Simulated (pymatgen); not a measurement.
# X-ray powder lines of Mn₂GeO₄

Mn₂GeO₄ is orthorhombic, space group Pnma (No. 62). What is shown is a simulation from the crystal structure: Mo Kα₁ radiation (0.7093 Å), from 2° to 17°, kinematic theory, B factors of 1.2 to 2.2 Å². Lines under 1 % of the strongest are left out.

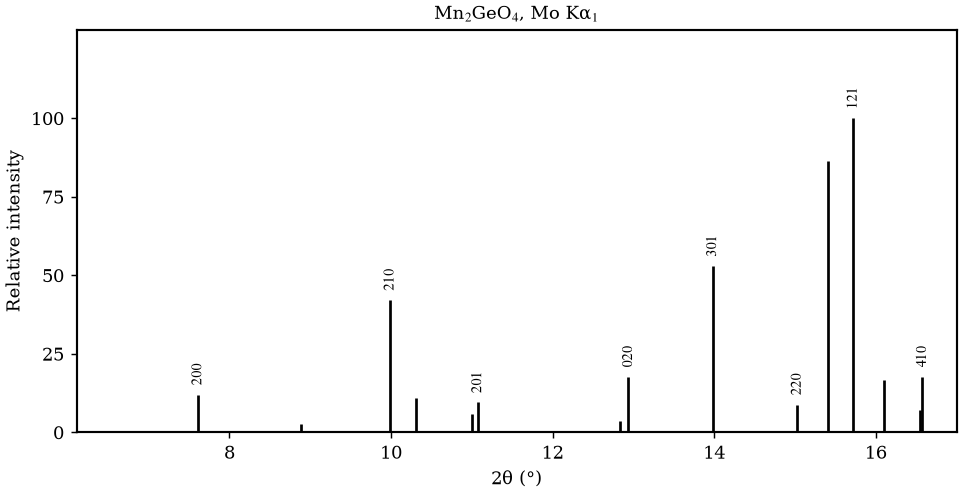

**Where would the line at 15.41° stand with Cr Kα radiation (2.291 Å)?** The spacing stays at 2.645 Å, so sin θ = 2.291 / (2 × 2.645) = 0.4331 and 2θ = 51.3°.

**What d belongs to the highest line, at 2θ = 15.72°?** d = λ / (2 sin θ) = 0.7093 / (2 × sin 7.860°) = 2.593 Å; the planes are (121).

The run (pymatgen, X-ray powder pattern, Mn2GeO4) took 1.3 s on 1 thread of Arm Neoverse V2, shared host.
